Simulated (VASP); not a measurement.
# Band structure of SnO

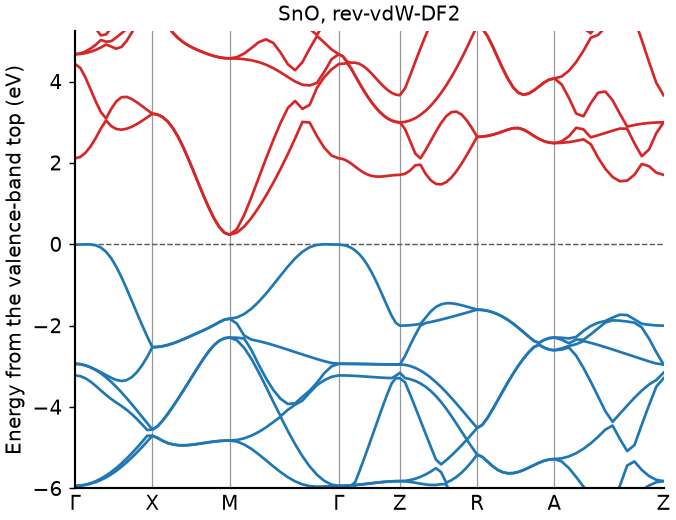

Romarchite (SnO) in the tetragonal space group P4/nmm, with a = 3.845 Å and c = 4.862 Å. The plot shows bands calculated in VASP with the rev-vdW-DF2 functional (5 × 5 × 4 k-points). Zero is the top of the valence band.

Along this path the valence-band top lies between Γ and M (about 13 % of the way from Γ) and the conduction-band bottom at M. That makes an indirect gap of 0.23 eV. Vertical transitions start at 2.06 eV, between Γ and Z (about 27 % of the way from Γ). Another maximum, between Γ and X (about 13 % of the way from Γ), lies only 3 meV lower. Spin–orbit coupling is left out; with Sn in the crystal it would split and shift some of these bands, gaps included.

| point | highest filled (eV) | lowest empty (eV) | difference (eV) |
| --- | --- | --- | --- |
| Γ | −0.01 | 2.11 | 2.12 |
| X | −2.53 | 3.21 | 5.74 |
| M | −1.83 | 0.23 | 2.06 |
| Z | −2.00 | 1.71 | 3.71 |
| R | −1.61 | 2.64 | 4.25 |
| A | −2.29 | 2.49 | 4.78 |

Run time: 44 s on 4 MPI ranks of Intel Xeon 6975P-C (Granite Rapids), shared host (VASP, SCF and bands, rev-vdW-DF2, SnO, 4 atoms, k-mesh 5×5×4, cutoff 520 eV).
